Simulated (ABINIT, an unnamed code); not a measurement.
# K2Se (Fm-3m): Bethe-Salpeter spectra with ABINIT, part 3 of 3

Aim: the absorption spectrum of K2Se (Fm-3m) with electron-hole interaction, and what each part of the kernel does.

ABINIT 10.8.3 and the unnamed code; LDA and many-body steps on it, plane waves. Known limits of the many-body steps: not at the basis limit; no spin-orbit coupling; coarse k mesh; bindings not settled in the k mesh.

So far. Step 12 (Empty states on the mesh, 4×4×4 mesh, 36 bands): On this mesh the gap is 2.005 eV.

**14. Window without empty bands**

Level of this step: Bethe-Salpeter equation on LDA with a scissors shift, plane waves, norm-conserving pseudopotentials (ABINIT).

The input, run.abi:

```
acell 3*1.0 Angstrom
rprim 
  -0.000000000000 3.838000000000 3.838000000000
  3.838000000000 -0.000000000000 3.838000000000
  3.838000000000 3.838000000000 -0.000000000000
ntypat 2
znucl 19 34
natom 3
typat 1 1 2
xred 
  0.250000000000 0.250000000000 0.250000000000
  0.750000000000 0.750000000000 0.750000000000
  0.000000000000 0.000000000000 0.000000000000
pp_dirpath "pseudos"
pseudos "K.upf, Se.upf"
ecut 48
ngkpt 2 2 2
nshiftk 1
shiftk 0 0 0
kptopt 1
chksymbreak 0
istwfk *1
occopt 1
irdwfk 1
optdriver 99
bs_calctype 1
mbpt_sciss 1.161 eV
bs_loband 19
nband 21
bs_exchange_term 1
bs_coulomb_term 11
bs_coupling 0
bs_algorithm 1
bs_freq_mesh 0 6 0.05 eV
zcut 0.15 eV
ecuteps 3.6
ecutwfn 24
inclvkb 2
irdscr 1
indata_prefix "in"
outdata_prefix "out"
tmpdata_prefix "tmp"
```

Run with:

```console
OMP_NUM_THREADS=1 mpirun -n 4 abinit run.abi > log
```

Numbers of over 12 decimals in the logs are rounded to 6 here.

The log of the run:

```text
.Version 10.8.3 of ABINIT. v10.8.2 released Aug 2026.

 Symmetries : space group Fm -3 m (#225); Bravais cF (face-center cubic)
================================================================================
 Values of the parameters that define the memory need of the present run
     intxc =       0    ionmov =       0      iscf =       7    lmnmax =       6
     lnmax =       6     mgfft =      48  mpssoang =       3    mqgrid =    3001
     natom =       3  nloc_mem =       1    nspden =       1   nspinor =       1
    nsppol =       1      nsym =      48    n1xccc =    2501    ntypat =       2
    occopt =       1   xclevel =       1
-    mband =          21        mffmem =           1         mkmem =           1
       mpw =        4314          nfft =      110592          nkpt =           3
================================================================================
  Rough estimation (10% accuracy) of disk space for files :
================================================================================

--------------------------------------------------------------------------------
------------- Echo of variables that govern the present computation ------------
--------------------------------------------------------------------------------
 -outvars: echo values of preprocessed input variables --------
            acell      1.8897261259E+00  1.8897261259E+00  1.8897261259E+00 Bohr

     bs_algorithm           1
     bs_freq_mesh      0.00000000E+00  2.20495933E-01  1.83746611E-03 Hartree
        bs_loband          19
      chksymbreak           0
             ecut      2.40000000E+01 Hartree
          ecuteps      3.60000000E+00 Hartree
          ecutwfn      2.40000000E+01 Hartree
-          fftalg         312
           irdscr           1
[...]
- 19.00000   9.00000  180309                  znucl, zion, pspdat
12 -1012 2 -1 2170                            pspcod,pspxc,lmax,lloc,mmax
     nproj     2     2     2
  pspatm : epsatm=    8.21740868
         --- l  ekb(1:nproj) -->
[...]
pspatm: atomic psp has been read  and splines computed

- Se Generated using ONCVPSP code by D. R. Hamann
- 34.00000  24.00000  180309                  znucl, zion, pspdat
12 -1012 2 -1 1198                            pspcod,pspxc,lmax,lloc,mmax
     nproj     2     2     2
  pspatm : epsatm=   25.89836092
         --- l  ekb(1:nproj) -->
[...]
1   -7.368149   -2.477856
             2  -10.200299   -4.476278
 pspatm: atomic psp has been read  and splines computed

   1.77799349E+03                                ecore*ucvol(ha*bohr**3)
--------------------------------------------------------------------------------

 ==== K-mesh for the wavefunctions ====
 Number of points in the irreducible wedge :     3
 Reduced coordinates and weights :

     1)     0.00000000E+00  0.00000000E+00  0.00000000E+00       0.12500
     2)     5.00000000E-01  0.00000000E+00  0.00000000E+00       0.50000
     3)     5.00000000E-01  5.00000000E-01  0.00000000E+00       0.37500

 Together with 48 symmetry operations and time-reversal symmetry
 yields     8 points in the full Brillouin Zone.

 ==== Q-mesh for the screening function ====
 Number of points in the irreducible wedge :     3
 Reduced coordinates and weights :

     1)     0.00000000E+00  0.00000000E+00  0.00000000E+00       0.12500
     2)     5.00000000E-01  0.00000000E+00  0.00000000E+00       0.50000
     3)     5.00000000E-01  5.00000000E-01  0.00000000E+00       0.37500

 Together with 48 symmetry operations and time-reversal symmetry
 yields     8 points in the full Brillouin Zone.

--- !ERROR
message: |
    BSp%nbnds cannot be smaller than homo
    while BSp%nbnds = 21 and Dtset%nelect =    42.00

--- !ERROR
message: |
    BSp%nbnds cannot be smaller than homo
    while BSp%nbnds = 21 and Dtset%nelect =    42.00

--- from the log ---
BSp%nbnds cannot be smaller than homo
    while BSp%nbnds = 21 and Dtset%nelect =    42.00
```

The run stopped with an error.

The program's words: BSp%nbnds cannot be smaller than homo while BSp%nbnds = 21 and Dtset%nelect =    42.00

The fault put into this input: window without empty bands.

**15. The runs together**

```csv
run,mesh,transitions,broadening (eV),direct gap (eV),lowest state (eV),binding (eV),mesh cell's term (eV),tallest peak (eV),height
excitons,2×2×2,96,0.15,3.198,2.408,0.791,0.934,2.40,15.0
triplet (no exchange term),2×2×2,48,0.15,3.198,2.328,0.870,0.934,-,-
beyond Tamm-Dancoff,2×2×2,48,0.15,3.198,2.410,0.788,0.934,2.40,14.5
model screening,2×2×2,96,0.15,3.198,-,-,1.236,2.20,13.6
"denser, shifted k mesh (4×4×4)",4×4×4,1152,0.15,3.302,-,-,0.618,5.30,5.27
"denser, shifted k mesh (4×4×4)",4×4×4,1152,0.15,3.302,-,-,0.618,5.30,5.27
```

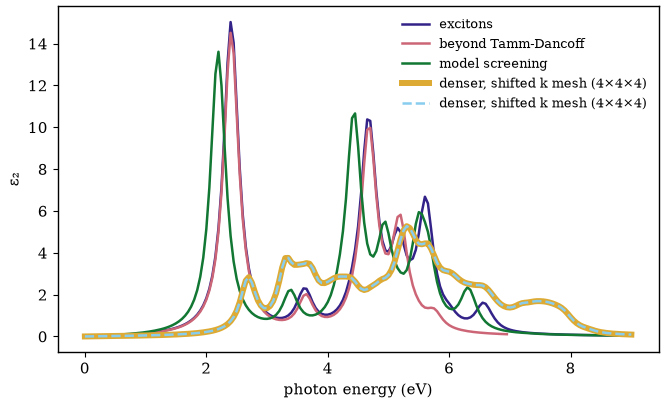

The spectra of the runs.

**16. Results**

```
excitons                       : lowest state 2.408 eV (not settled in the k mesh)
triplet (no exchange term)     : lowest state 2.328 eV (not settled in the k mesh)
beyond Tamm-Dancoff            : lowest state 2.410 eV (not settled in the k mesh)
model screening                : tallest peak 2.2 eV
denser, shifted k mesh (4×4×4) : tallest peak 5.3 eV
denser, shifted k mesh (4×4×4) : tallest peak 5.3 eV
```

On the 2×2×2 mesh the lowest exciton lies at 2.408 eV, 0.791 eV below the direct gap; one cell of the mesh carries a screened Coulomb term of 0.93 eV, so this binding is not shown settled. Triplet (no exchange term), against «excitons (2×2×2)»: the lowest state moves by −0.079 eV (keys changed: nband, bs_exchange_term and bs_freq_mesh). Triplets are dark. Beyond Tamm-Dancoff, against «excitons (2×2×2)»: the lowest state stays within 0.01 eV (keys changed: nband, bs_coupling and bs_freq_mesh). Model screening, against «excitons (2×2×2)»: the tallest peak goes from 2.40 eV to 2.20 eV (keys changed: bs_coulomb_term, bs_algorithm, irdscr, mdf_epsinf, irdden, bs_haydock_niter and bs_haydock_tol). Denser, shifted k mesh (4×4×4), against «model screening (2×2×2)»: the tallest peak goes from 2.20 eV to 5.30 eV (keys changed: ngkpt, shiftk, kptopt, nband, ecuteps and the band window). Denser, shifted k mesh (4×4×4), against «denser, shifted k mesh (4×4×4)»: the tallest peak stays. For «beyond Tamm-Dancoff» the program prints the energy to 0.01 eV alone, so further digits and smaller shifts mean nothing. A rigid shift treats all transitions alike. In the G0W0 table the openings from the upper filled bands to the empty bands at the same k run from +1.03 to +2.01 eV (median +1.77), where the shift is +1.16 eV, so peaks stand off by such differences. Lines within a few meV of each other can be one level split by numerical noise, or distinct levels. Screening is static and electronic alone, and only transitions inside the band window count. The 2×2×2 mesh is coarse for this cell, which bears on the long-range parts of exchange and screening. The many-body steps are scalar-relativistic: spin-orbit coupling is not in them.

[Paths, hosts, dates, memory and timing lines, banners, echoed tables and standing remarks are left out of the program output.]

[Logs are printed without paths, hosts, clocks, repeated set-up lines and the standing remarks that a program may print on its own settings, such as how far it seeks lower states.]

[Runs of the session that timed out or met a known fault of the program may be left out.]

[Hosts, paths, dates, database ids (printed as entryN), source tags and the programs' standing remarks are cut or masked in the printed files.]

[G0W0 gaps are taken among the corrected bands and points alone; a level outside them can change the order at an edge.]

[Where the unnamed code stands beside ABINIT at settings called matched, ABINIT's density can come from a denser mesh and the files from another edition; pairs whose starting gaps differed by over 0.03 eV were left out, so agreement reads better than it is.]
